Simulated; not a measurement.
# Infrared and Raman spectrum of BP from first principles

BP, hexagonal, space group P6₃mc (No. 186), a = 3.155 Å and c = 5.236 Å. Zone-centre modes computed with LDA by linear response (a plane-wave cutoff of 925 eV and 9 × 9 × 4 k-points). Each line is drawn with a width of 6 cm⁻¹, chosen for the plot; the lines are those of transverse modes, and the longitudinal ones of polar modes lie higher.

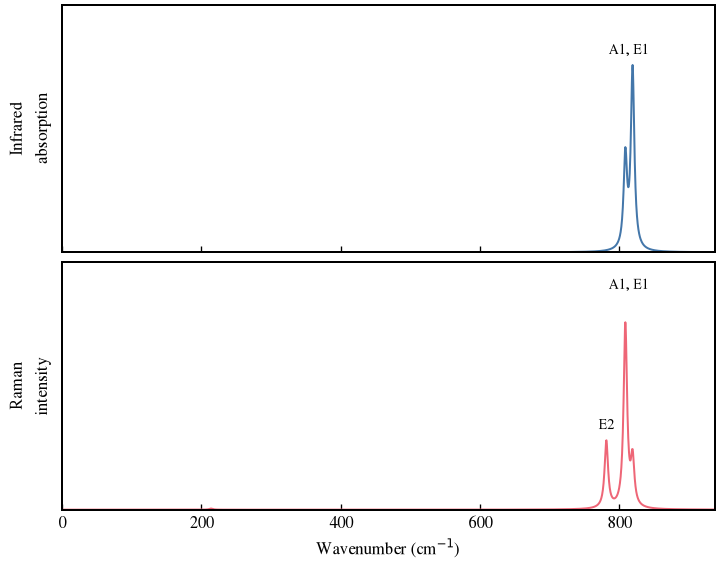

Of the 12 modes at the zone centre three are acoustic. The other 9 lie at six frequencies. The strongest infrared line is the E1 one at 818.8 cm⁻¹. In the Raman spectrum the A1 mode at 808.4 cm⁻¹ stands out. The crystal lacks a centre of inversion, which lets modes appear in both spectra: 808 and 819 cm⁻¹. The modes at 520 and 776 cm⁻¹ have next to no strength in either spectrum.

BP normally takes another structure (F4̄3m).

Measured cost: 68 s on 8 threads of Arm Neoverse V2, shared host (DFPT phonons and Raman tensors, LDA, BP, 4 atoms, k-mesh 9×9×4, cutoff 925.2 eV).
